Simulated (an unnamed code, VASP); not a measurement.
## ZrO2 in two plane-wave programs

Aim: how closely do two programs agree when they are given the same cell, functional and k mesh? The cell comes out of the VASP series on this material, whose earlier steps may have relaxed, scaled or displaced it; both programs get it as it stands.

Program: the unnamed code. Level of theory: plane waves, with VASP 6.6.1 beside it; relaxation of cell and atoms at LDA. Results are calculated unless marked as measured.

## Step 1: The structure

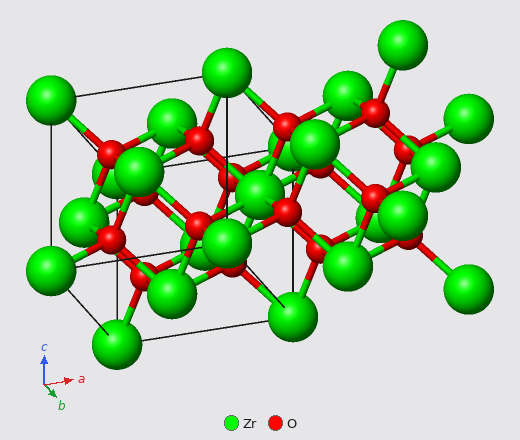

Start, viewed from a free direction; zirconium green, oxygen red. 2×1×1 cells are drawn. This picture shows the conventional cell, with its axes. Some periodic images of atoms are drawn too.

Structure file:

```cif
data_structure
_symmetry_space_group_name_H-M 'Fm-3m'
_symmetry_Int_Tables_number 225
_cell_length_a 5.0301
_cell_length_b 5.0301
_cell_length_c 5.0301
_cell_angle_alpha 90.000
_cell_angle_beta 90.000
_cell_angle_gamma 90.000
_cell_volume 127.27
loop_
_atom_site_label
_atom_site_type_symbol
_atom_site_symmetry_multiplicity
_atom_site_Wyckoff_symbol
_atom_site_fract_x
_atom_site_fract_y
_atom_site_fract_z
_atom_site_occupancy
Zr1 Zr 4 a 0.00000 0.00000 0.00000 1
O1 O 8 c 0.25000 0.75000 0.75000 1
```

## Step 2: unnamed code: relaxation of cell and atoms, LDA

The unnamed code runs on its default PAW (the set named soft_2) files.

The relaxed volume is the usual yardstick between codes: its relative difference is about their pressure difference at one cell divided by the bulk modulus.

input.yaml reads:

```yaml
crystal:
  lattice:
    - [0.0, 2.5150690518, 2.5150690518]
    - [2.5150690518, 0.0, 2.5150690518]
    - [2.5150690518, 2.5150690518, 0.0]
  atoms:
    - { symbol: Zr, position: [0.0, 0.0, 0.0] }
    - { symbol: O, position: [0.25, 0.25, 0.25] }
    - { symbol: O, position: [0.75, 0.75, 0.75] }
hamiltonian:
  xc: lda
  pseudopotentials: { kind: paw }
kpoints:
  mp_grid: { grid: [8, 8, 8] }
scf:
  occupations: { method: gaussian, width: 0.03 }
relax:
  f_tol: 0.01
  max_steps: 60
  cell: { stress_tol: 0.05 }
output:
  forces: true
  stress: true
  write_density: true
  write_potential: true
  elf: true
  volumetric_format: npy
```

Command:

```console
> dft run input.yaml --threads 4 --pin off --max-ram 9216MiB --backend cpu --events-out ev --progress --plain --runs-dir out
```

Numbers of over 12 decimals in the logs are rounded to 6 here.

What it wrote:

```text
Engine: dft, aarch64-unknown-linux-gnu
Pseudopotentials: kind: paw
Pseudopotential: Zr, paw, valence charge 12, recommended cutoff 420 eV (normal), Zr.paw
Pseudopotential: O, paw, valence charge 6, recommended cutoff 420 eV (normal), O.paw
Functional definition: SPW92
  exchange = slater_x
  correlation = pw_c
Crystal: 3 atoms, lattice volume = 31.819 Å³
Basis set: ecut = 420 eV, 609 PW (Γ)
Bands: 16, of which v1, the nominal top of the filled ones, is band 12 counted from 1 (11 counted from 0)
Symmetry: 48 space group operations
Space group: Fm-3m (ITA 225), of the structure as read, at distance tolerance 3.2e-5 Å
k-points: 29 of 512
Non-local potential: Zr, projectors of the file, l = 0: 3, l = 1: 2, l = 2: 2, l = 3: 2
Non-local potential: O, projectors of the file, l = 0: 2, l = 1: 2, l = 2: 1
PAW form: soft (Blöchl's): semilocal exchange-correlation on the pseudo side does not see the compensation charge
PAW frozen core: Zr, regenerated for the run's functional, and the local potential with it (the file was generated under x = pbe(κ = 0.804, μ = 0.219515), c = pbe(β = 0.066725))
PAW frozen core: O, regenerated for the run's functional, and the local potential with it (the file was generated under x = pbe(κ = 0.804, μ = 0.219515), c = pbe(β = 0.066725))
PAW one-centre angular grid: Zr, 590 points (default); XC on 64 Gauss nodes
PAW one-centre angular grid: O, 110 points (default); XC on 64 Gauss nodes
Initial density: superposition of atomic densities (neutral atoms: chi_scale 0, normalization atom), corrected by the library's trained network
Initial wavefunctions: pseudopotential atomic-orbital guess
Functional: x = slater, c = lda
SCF iter   1: F=—  HF=-5193.570164 eV  |F-HF|=—  |Δ(HF+E_count)|=         —  Δρ=1.68e-2  dr2=7.80e-2  ethr=1.77e-3  ⟨swp⟩=5.9  Hψ=2230  notcnv=0
preconditioner: auto → none  [insulator: Δε(μ)=3.118 eV  Ē_g=17.300 eV  σ=0.030 eV  W_gap=1.00  n_scr=14 (ndim 8)  ℏωp=30.9 eV  f_vac=0.020  D(μ)=0.00/eV (n_scr^D=0)  ε∞_Penn≈4.2]
SCF iter   2: F=—  HF=-5193.560954 eV  |F-HF|=—  |Δ(HF+E_count)|=   9.21e-3  Δρ=1.25e-2  dr2=3.81e-2  ethr=3.25e-4  ⟨swp⟩=2.0  Hψ=1026  notcnv=0
SCF iter   3: F=—  HF=-5193.550663 eV  |F-HF|=—  |Δ(HF+E_count)|=   1.03e-2  Δρ=2.42e-3  dr2=7.73e-4  ethr=1.59e-4  ⟨swp⟩=2.0  Hψ=759  notcnv=0
SCF iter   4: F=—  HF=-5193.550448 eV  |F-HF|=—  |Δ(HF+E_count)|=   2.15e-4  Δρ=3.46e-4  dr2=1.38e-5  ethr=3.22e-6  ⟨swp⟩=2.8  Hψ=819  notcnv=0
SCF iter   5: F=—  HF=-5193.550445 eV  |F-HF|=—  |Δ(HF+E_count)|=   3.60e-6  Δρ=2.47e-5  dr2=1.30e-7  ethr=5.73e-8  ⟨swp⟩=2.7  Hψ=746  notcnv=0
SCF iter   6: F=-5193.550444 eV  HF=-5193.550444 eV  |F-HF|=6.12e-9  |Δ(HF+E_count)|=   2.50e-8  Δρ=5.87e-6  dr2=8.44e-9  ethr=4.17e-10  ⟨swp⟩=7.9  Hψ=2628  notcnv=0
SCF 1 converged in 6 iterations: F = -5193.550444 eV  dr2 = 8.44e-9
  greatest PAW one-centre occupation: 0.997 electrons in one spin orbital (limit 2), on the Zr atom at site 0 (counted from 0), in its partial waves of l = 0
relax step   1: F+E_penalty+E_count = -5193.55044448 eV  Δ(F+E_penalty+E_count) = +0.000e0 eV  max|allowed force component| = 5.782e-18 eV/Å  Δτ_max = 0.0000 Å  P = -0.637 GPa  Ω = 31.819 Å³  (6 SCF iters, dr2 threshold 1.00e-7 eV, accepted)
[...]
relax step   2: F+E_penalty+E_count = -5193.55110502 eV  Δ(F+E_penalty+E_count) = -6.605e-4 eV  max|allowed force component| = 6.312e-18 eV/Å  Δτ_max = 0.0000 Å  P = +0.108 GPa  Ω = 31.734 Å³  energy of the carried Pulay correction = +5.203e-4 eV  (4 SCF iters, dr2 threshold 3.00e-7 eV, accepted)
[...]
relax step   3: F+E_penalty+E_count = -5193.55103391 eV  Δ(F+E_penalty+E_count) = +7.111e-5 eV  max|allowed force component| = 5.397e-18 eV/Å  Δτ_max = 0.0000 Å  P = +0.001 GPa  Ω = 31.746 Å³  energy of the carried Pulay correction = +4.450e-4 eV  (3 SCF iters, dr2 threshold 2.91e-8 eV, accepted)
[...]
relax step   4: F+E_penalty+E_count = -5193.55035477 eV  Δ(F+E_penalty+E_count) = +6.791e-4 eV  max|allowed force component| = 6.698e-18 eV/Å  Δτ_max = 0.0000 Å  P = -0.022 GPa  Ω = 31.746 Å³  stress off target by 2.24e-2 GPa  SCF on the basis re-selected at this cell (its energy is not comparable with the rows above)  (6 SCF iters)
basis re-selected at this cell: Δ(F+E_penalty+E_count) = +6.791e-4 eV, ΔP = -0.023 GPa vs the last step (what re-selecting the basis moved, of the pressure what is left beyond the Pulay correction that the steps carried, after the strain that the cell walked since its last selection, with what the two solves' SCF thresholds leave and, on support functions, any second-order correction that the steps lacked; it is no m [...]
SCF converged after 6 iterations
Free energy (F): -5193.550355 eV
Harris-Foulkes:  -5193.550355 eV  (|F-HF|=9.09e-13)
Internal energy: -5193.550355 eV  (E = F + TS)
E sigma→0 (E₀):  -5193.550355 eV
Fermi energy:    14.085391 eV
--- Per-component energies (eV) ---
  E_band       = -52.808232
  E_kinetic    = 688.456711
  E_local      = -1114.175259  (includes V_loc(G=0)·N_el)
  E_nonlocal   = 179.283949
  E_hartree    = 365.342728
  E_xc         = -308.818515
  E_vxc        = -381.420529  (∫ρ·V_xc dr)
  E_paw        = -3142.415840  (= ΣΔE_a)
  E_vpaw       = -155.643659  (= ΣTr[D̂ρ^β])
  E_aug_tail   = 0.005093  (compensation charges beyond the density's cutoff)
  E_ewald      = -1861.793464
  E_core_change = 0.564244  (= ΣΔE_core)
  E_smearing   = -0.000000  (= −TS)
  E_closure    = -0.000000  (closes the sum)
  Σ components = -5193.550355   (vs F -5193.550355, Δ=0.00e0)
--- Forces (eV/Å), atoms counted from 1 ---
  atom   1  Zr    -0.00000000     0.00000000     0.00000000
  atom   2  O      0.00000000     0.00000000    -0.00000000
  atom   3  O      0.00000000    -0.00000000     0.00000000
  max |Σ_I F_I| component: 9.25e-18 eV/Å
--- Stress (GPa, compression-positive) ---
       -0.022407       0.000000      -0.000000
       -0.000000      -0.022407      -0.000000
       -0.000000       0.000000      -0.022407
  P = ⅓ Tr σ = -0.0224 GPa (-0.224 kbar)
--- Band table (eV; the first three rows and the last of 29) ---
  k-point 0: bands = [... 8 lower, 6.9087, 11.8563, 11.8563, 11.8563, 15.7593, 15.7593, 19.0691, 22.2670]
  k-point 1: bands = [... 8 lower, 7.3677, 11.4815, 11.5537, 11.5537, 16.0790, 16.0790, 19.5354, 21.6915]
  k-point 2: bands = [... 8 lower, 8.4294, 10.7354, 11.0402, 11.0402, 16.5329, 16.5329, 19.4018, 21.5506]
  k-point 28: bands = [... 8 lower, 9.9501, 9.9501, 10.9783, 12.1976, 16.9189, 17.0945, 19.0521, 19.0521]
--- Relaxed structure (3 steps of the walk, 3 accepted, 1 SCFs on fresh bases) ---
  F+E_penalty+E_count = -5193.55035477 eV   max|allowed force component| = 6.698e-18 eV/Å   (the final SCF, on the basis selected at the relaxed cell)
  cell:  # Å, volume = 31.7460 Å³
    - [0, 2.513157, 2.513157]
    - [2.513157, 0, 2.513157]
    - [2.513157, 2.513157, 0]
  atoms:
    - { symbol: Zr, position: [0, 0, 0] }
    - { symbol: O, position: [0.25, 0.25, 0.25] }
    - { symbol: O, position: [0.75, 0.75, 0.75] }
```

Elapsed: 1.3 s, on 4 threads of Arm Neoverse V2, shared host; peak memory 0.3 GiB.

## Step 3: VASP: relaxation of cell and atoms, LDA

The same cell, functional (in two slightly different forms), mesh and smearing now go to VASP, with its own data sets and cutoff.

Lines of VASP's logs that name or quote its potential files are left out.

INCAR reads:

```
SYSTEM = ZrO2
PREC = Accurate
ENCUT = 560
EDIFF = 1E-07
NELM = 100
ISMEAR = 0
SIGMA = 0.03
LREAL = .FALSE.
ALGO = Normal
GGA = CA
NBANDS = 18
LASPH = .TRUE.
LORBIT = 11
LWAVE = .FALSE.
LCHARG = .FALSE.
KPAR = 4
IBRION = 2
NSW = 50
ISIF = 3
EDIFFG = -0.003
```

POSCAR reads:

```
ZrO2
1.0
    0.0000000000      2.5150690518      2.5150690518
    2.5150690518      0.0000000000      2.5150690518
    2.5150690518      2.5150690518      0.0000000000
Zr O
1 2
Direct
    0.0000000000      0.0000000000      0.0000000000
    0.2500000000      0.2500000000      0.2500000000
    0.7500000000      0.7500000000      0.7500000000
```

KPOINTS reads:

```
Automatic mesh
0
Gamma
8 8 8
0 0 0
```

The projector-augmented-wave data sets are Zr_sv and O (LDA family, release 64).

Command:

```console
> mpirun -np 4 vasp_std
```

What it wrote:

```text
[banner, memory and clock lines left out]
running    4 mpi-ranks, on    1 nodes
 distrk:  each k-point on    1 cores,    4 groups
 distr:  one band on    1 cores,    1 groups

 POSCAR found type information on POSCAR ZrO
 POSCAR found :  2 types and       3 ions
 LDA part: xc-table for (Slater(with rela. corr.)+CA(PZ))
 , standard interpolation
 POSCAR, INCAR and KPOINTS ok, starting setup
 FFT: planning ... GRIDC
 FFT: planning ... GRID_SOFT
 FFT: planning ... GRID
 WAVECAR not read
 entering main loop
       N       E                     dE             d eps       ncg     rms          rms(c)
DAV:   1     0.191418902059E+03    0.19142E+03   -0.15203E+04  1044   0.145E+03
DAV:   2    -0.280821932955E+02   -0.21950E+03   -0.21380E+03  1258   0.370E+02
DAV:   3    -0.371901911901E+02   -0.91080E+01   -0.90717E+01  1394   0.735E+01
DAV:   4    -0.374903700459E+02   -0.30018E+00   -0.29995E+00  1430   0.105E+01
DAV:   5    -0.374973634675E+02   -0.69934E-02   -0.69933E-02  1308   0.137E+00    0.264E+01
DAV:   6    -0.315278868506E+02    0.59695E+01   -0.24662E+01  1090   0.412E+01    0.971E+00
DAV:   7    -0.314339453404E+02    0.93942E-01   -0.13228E+00  1404   0.841E+00    0.758E+00
DAV:   8    -0.313731754197E+02    0.60770E-01   -0.23514E-01  1084   0.452E+00    0.109E+00
DAV:   9    -0.313687913313E+02    0.43841E-02   -0.29256E-02  1224   0.129E+00    0.479E-01
DAV:  10    -0.313688061298E+02   -0.14798E-04   -0.40436E-03  1108   0.647E-01    0.234E-01
DAV:  11    -0.313687461734E+02    0.59956E-04   -0.93244E-04  1064   0.300E-01    0.941E-02
DAV:  12    -0.313687106181E+02    0.35555E-04   -0.13163E-04  1120   0.102E-01    0.626E-03
DAV:  13    -0.313687106905E+02   -0.72396E-07   -0.29762E-06  1238   0.163E-02    0.457E-03
DAV:  14    -0.313687105951E+02    0.95433E-07   -0.37283E-07  1160   0.464E-03
   1 F= -.31368711E+02 E0= -.31368711E+02  d E =-.313687E+02
 curvature:   0.00 expect dE= 0.000E+00 dE for cont linesearch  0.000E+00
 trial: gam= 0.00000 g(F)=  0.334E-47 g(S)=  0.228E-04 ort = 0.000E+00 (trialstep = 0.100E+01)
 search vector abs. value=  0.228E-04
 bond charge predicted
       N       E                     dE             d eps       ncg     rms          rms(c)
DAV:   1    -0.313688670986E+02   -0.15641E-03   -0.51440E-03  1120   0.695E-01    0.151E-01
DAV:   2    -0.313687332872E+02    0.13381E-03   -0.47271E-04  1198   0.178E-01    0.576E-02
DAV:   3    -0.313687049938E+02    0.28293E-04   -0.95639E-05  1368   0.836E-02    0.114E-02
DAV:   4    -0.313687050288E+02   -0.34982E-07   -0.14342E-05  1594   0.246E-02    0.116E-02
DAV:   5    -0.313687061821E+02   -0.11533E-05   -0.80722E-07  1524   0.582E-03    0.618E-03
DAV:   6    -0.313687070389E+02   -0.85685E-06   -0.15725E-06  1620   0.661E-03    0.657E-04
DAV:   7    -0.313687070364E+02    0.25479E-08   -0.13317E-08   546   0.919E-04
   2 F= -.31368707E+02 E0= -.31368707E+02  d E =0.355868E-05
 trial-energy change:    0.000004  1 .order    0.000005   -0.000023    0.000033
 step:   0.4495(harm=  0.4089)  dis= 0.00000  next Energy=   -31.368716 (dE=-0.527E-05)
 bond charge predicted
       N       E                     dE             d eps       ncg     rms          rms(c)
DAV:   1    -0.313687648697E+02   -0.57831E-04   -0.15503E-03  1116   0.381E-01    0.835E-02
DAV:   2    -0.313687241712E+02    0.40699E-04   -0.14320E-04  1198   0.981E-02    0.318E-02
DAV:   3    -0.313687156261E+02    0.85451E-05   -0.29014E-05  1368   0.460E-02    0.625E-03
DAV:   4    -0.313687156393E+02   -0.13274E-07   -0.43424E-06  1602   0.135E-02    0.635E-03
DAV:   5    -0.313687159868E+02   -0.34741E-06   -0.21960E-07  1038   0.319E-03    0.335E-03
DAV:   6    -0.313687162513E+02   -0.26455E-06   -0.63780E-07  1476   0.404E-03    0.521E-04
DAV:   7    -0.313687162488E+02    0.25334E-08   -0.64196E-09   532   0.598E-04
   3 F= -.31368716E+02 E0= -.31368716E+02  d E =-.565371E-05
 curvature:  -0.20 expect dE=-0.115E-07 dE for cont linesearch -0.115E-07
 trial: gam= 0.00000 g(F)=  0.397E-49 g(S)=  0.566E-07 ort =-0.114E-05 (trialstep = 0.890E+00)
 search vector abs. value=  0.567E-07
 reached required accuracy - stopping structural energy minimisation
```

Parts of OUTCAR (step 3):

```text
ion  position               nearest neighbor table
   1  0.000  0.000  0.000-   3 2.18   3 2.18   3 2.18   2 2.18   3 2.18   2 2.18   2 2.18   2 2.18

  LATTYP: Found a face centered cubic cell.
 ALAT       =     5.0301381036

 Subroutine GETGRP returns: Found 48 space group operations
 (whereof 48 operations were pure point group operations)

The static configuration has the point symmetry O_h .

 Found     29 irreducible k-points:

   k-points           NKPTS =     29   k-points in BZ     NKDIM =     29   number of bands    NBANDS=     18

   dimension x,y,z NGX =    28 NGY =   28 NGZ =   28
   dimension x,y,z NGXF=    56 NGYF=   56 NGZF=   56

   ENCUT  =  560.0 eV  41.16 Ry    6.42 a.u.   6.86  6.86  6.86*2*pi/ulx,y,z

   NELECT =      24.0000    total number of electrons

 k-points in reciprocal lattice and weights: Automatic mesh
   0.00000000  0.00000000  0.00000000       0.002
   0.12500000  0.00000000  0.00000000       0.016
   0.25000000  0.00000000  0.00000000       0.016
   0.37500000  0.00000000  0.00000000       0.016
   0.50000000  0.00000000  0.00000000       0.008
   0.12500000  0.12500000  0.00000000       0.012
   0.25000000  0.12500000  0.00000000       0.047
   0.37500000  0.12500000  0.00000000       0.047
   0.50000000  0.12500000  0.00000000       0.047
[...]
-0.37500000  0.50000000  0.12500000       0.023
  -0.25000000  0.50000000  0.25000000       0.012

 average (electrostatic) potential at core
       1 -75.0881       2 -67.2946       3 -67.2946

 E-fermi :   7.5372

 k-point     1 :       0.0000    0.0000    0.0000
  band No.  band energies     occupation
    ...
      8       1.8539      2.00000
      9       1.8539      2.00000
     10       6.7934      2.00000
     11       6.7934      2.00000
     12       6.7934      2.00000
     13      10.6694      0.00000
     14      10.6694      0.00000
     15      13.9959      0.00000
     16      17.1684      0.00000
     17      17.1684      0.00000
    ...

 k-point     2 :       0.1250    0.0000    0.0000
  band No.  band energies     occupation
    ...
      8       2.0124      2.00000
      9       2.3116      2.00000
     10       6.4198      2.00000
     11       6.4900      2.00000
     12       6.4900      2.00000
     13      10.9901      0.00000
     14      10.9901      0.00000
     15      14.4589      0.00000
     16      16.5949      0.00000
     17      16.9169      0.00000
    ...

 k-point     3 :       0.2500    0.0000    0.0000
  band No.  band energies     occupation
    ...
      8       2.3980      2.00000
      9       3.3712      2.00000
     10       5.6764      2.00000
     11       5.9762      2.00000
     12       5.9762      2.00000
     13      11.4453      0.00000
     14      11.4453      0.00000
     15      14.3123      0.00000
     16      16.4527      0.00000
     17      16.4527      0.00000
    ...

  Total       -0.0010832     -0.0010832     -0.0010832      0.0000000      0.0000000      0.0000000
  in kB       -0.0545175     -0.0545175     -0.0545175      0.0000000      0.0000000      0.0000000
  external PRESSURE =      -0.0545175 kB  Pullay stress =       0.0000000 kB

  energy-cutoff  :      560.00
  volume of cell :       31.83
      direct lattice vectors                 reciprocal lattice vectors
     0.000000000  2.515464380  2.515464380    -0.198770455  0.198770455  0.198770455
     2.515464380  0.000000000  2.515464380     0.198770455 -0.198770455  0.198770455
     2.515464380  2.515464380 -0.000000000     0.198770455  0.198770455 -0.198770455

 POSITION                                       TOTAL-FORCE (eV/Angst)
 -----------------------------------------------------------------------------------
      0.00000      0.00000      0.00000         0.000000      0.000000      0.000000
      1.25773      1.25773      1.25773         0.000000     -0.000000     -0.000000
      3.77320      3.77320      3.77320        -0.000000      0.000000      0.000000
 -----------------------------------------------------------------------------------
    total drift:                                0.000000      0.000000      0.000000

  FREE ENERGIE OF THE ION-ELECTRON SYSTEM (eV)
  ---------------------------------------------------
  free  energy   TOTEN  =       -31.3687162488 eV

  energy  without entropy=      -31.3687162488  energy(sigma->0) =      -31.36871625

 reached required accuracy - stopping structural energy minimisation

 total charge
# of ion       s       p       d       tot
------------------------------------------
    1        2.179   6.063   1.373   9.615
    2        1.552   3.538   0.000   5.090
    3        1.552   3.538   0.000   5.090
--------------------------------------------------
tot          5.283  13.140   1.373  19.796

[... 3 further parts left out ...]
```

CONTCAR:

```
ZrO2
   1.00000000000000
     0.0000000000000000    2.5154643801472574    2.5154643801472574
     2.5154643801472574    0.0000000000000000    2.5154643801472574
     2.5154643801472574    2.5154643801472574   -0.0000000000000000
  Zr              O
     1     2
Direct
     0.0000000000000000    0.0000000000000000    0.0000000000000000
     0.2500000000000000    0.2500000000000000    0.2500000000000000
     0.7500000000000000    0.7500000000000000    0.7500000000000000
```

## Step 4: Differences

Known differences besides the PAW data sets themselves: the two LDA forms differ slightly; both relaxations stop at a tolerance, which leaves soft axes loose, and VASP keeps its plane-wave basis; the cutoff is 420 eV in the unnamed code and 560 eV in VASP; the unnamed code makes its cores anew for this functional, VASP keeps those of its LDA data sets; the unnamed code adds a Pulay correction to the stress that steers its cell, VASP none. Total energies have different zeros and are not compared.

Both answers:

```csv
quantity,unnamed code,VASP,difference
volume (Å³),31.75,31.83,-0.27 %
"edge a after relaxation, in the typed setting (Å)",3.554,3.557,-0.09 %
```

The walks stopped with -0.02 GPa left in the unnamed code and -0.01 GPa in VASP; each walk ends within a tolerance, so the volume difference is uncertain by about these residues over the bulk modulus, most in soft cells.

## Step 5: Summary of results

```
difference in volume (relaxation of cell and atoms, LDA) : -0.27 %
```

What this shows: The difference in volume is -0.27 % (relaxation of cell and atoms, LDA), within the 1.2 % picked in this series as the mark of a large difference, as far as the stopping tolerances let one tell. Differences of this kind measure data sets and numerical settings, not the functional's error against experiment.

[Lines on the potential files, build, host, timing and source positions are cut from VASP's logs without a mark.]

[Logs are printed without paths, hosts, clocks, repeated set-up lines and the standing remarks that a program may print on its own settings, such as how far it seeks lower states.]

[Hosts, paths, dates, database ids (printed as entryN), source tags and the programs' standing remarks are cut or masked in the printed files.]
